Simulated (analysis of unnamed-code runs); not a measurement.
# A hopping polaron: electron on Cr in LaCrO₄

In LaCrO₄ (P2₁/c) one electron was added, which traps itself on a Cr atom with the lattice distorted round it. The picture follows the energy (PBEsol+U, 48 atoms) while all atoms move in a straight line from the structure with the electron on one atom to that with it on another, 4.2 Å away, keeping the lowest state found at each point.

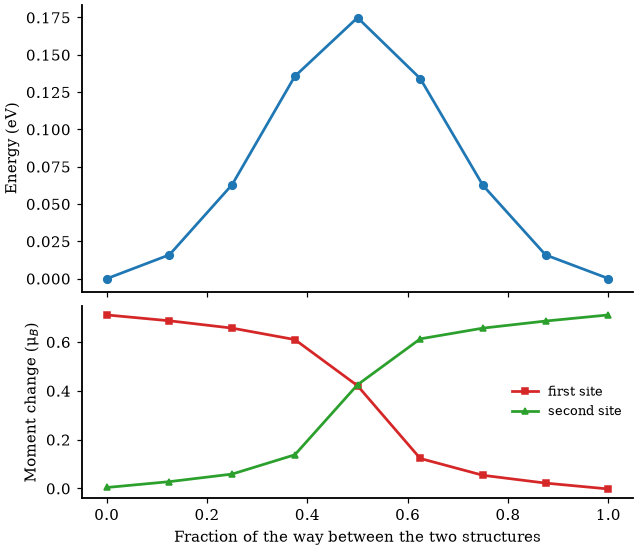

The energy rises to 0.17 eV halfway, and both ends are alike. At the start the electron sits on the first Cr atom, whose moment differs from that in the host by 0.71 μB; at the end it sits on the second. At the top both atoms share it (0.42 and 0.42 μB). The host's moments were all set parallel; with another order the hop can cost something else. The straight line between the structures isn't the lowest path, and only a few of its points were run, so this is a rough figure for the barrier. Both the trapping and the barrier depend on the U that was chosen. The host's structure is taken as given; whether LaCrO₄ has it at room conditions isn't tested.

Values given without a source come from calculations.

Measured cost of this study's runs, whether or not they are used above (PBEsol+U, spin-polarised, LaCrO4, cutoff 420 eV), all on 4 threads of Arm Neoverse V1, shared host:

| run | atoms | charge | k-mesh | runs | wall time |
| --- | --- | --- | --- | --- | --- |
| cell relaxation | 24 | 0 | 5×4×4 | 1 | 16 min |
| relaxation of atoms | 48 | 0 | 1×1×1 | 1 | 77 s |
| relaxation of atoms | 48 | -1 | 1×1×1 | 2 | 2.1 min each |
| SCF, from a saved state | 48 | -1 | 1×1×1 | 10 | 20 to 31 s each |
| SCF | 48 | -1 | 1×1×1 | 1 | 43 s |

Each time is that of one step. Some steps read the files of earlier runs, which need not all be listed here.
